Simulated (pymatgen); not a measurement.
# K₄NiN₆O₁₂: X-ray and neutron lines compared

K₄NiN₆O₁₂, trigonal, space group R3̄ (No. 148); a = 7.630 Å and c = 22.420 Å. Both patterns were computed from this one structure by kinematic theory, for Cu Kα radiation (1.5418 Å) and neutrons of 1.622 Å (nuclear scattering alone). The axis Q = 4π sin θ/λ doesn’t depend on the wavelength, so lines of the same planes stand at the same place.

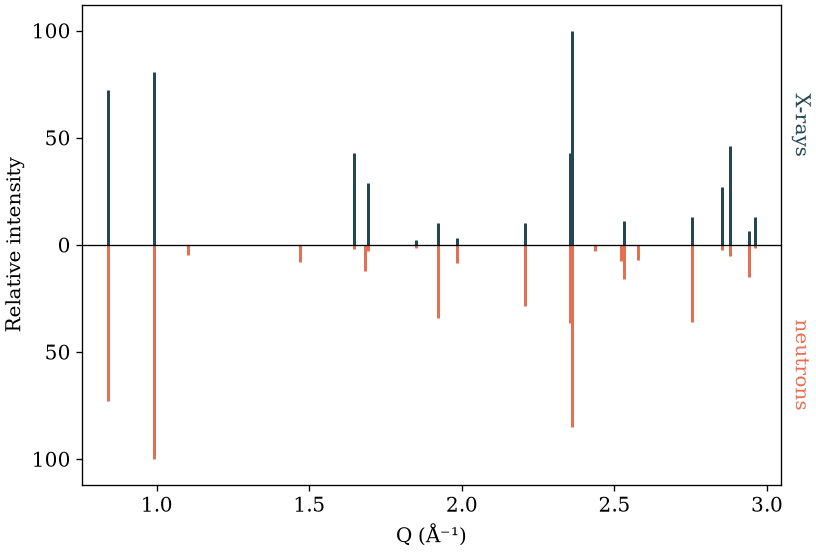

In the range that both cover, (205) (d = 2.660 Å) is the strongest line with X-rays and (101) (d = 6.338 Å) with neutrons. (110) goes from 43 % with X-rays to 2 % with neutrons. X-rays scatter from electrons, so Ni with 28 of them outweighs N with 7, and the atoms' scattering falls off towards high Q. Neutrons scatter from nuclei, without such a fall-off, and with scattering lengths that have nothing to do with the number of electrons: 10.3 fm for Ni, 3.7 fm for K, 5.8 fm for O and 9.4 fm for N. The X-ray pattern was computed with the atoms at rest, the neutron pattern with B factors of 0.7 to 1.1 Å². Both patterns are scaled to their strongest line in the range shown; lines under about 2 % are missing.

Measured cost of the runs behind these results (pymatgen, K4NiN6O12), all on 1 thread of Arm Neoverse V2, shared host:

| run | wall time |
| --- | --- |
| X-ray powder pattern | 1.2 s |
| neutron powder pattern | 1.2 s |
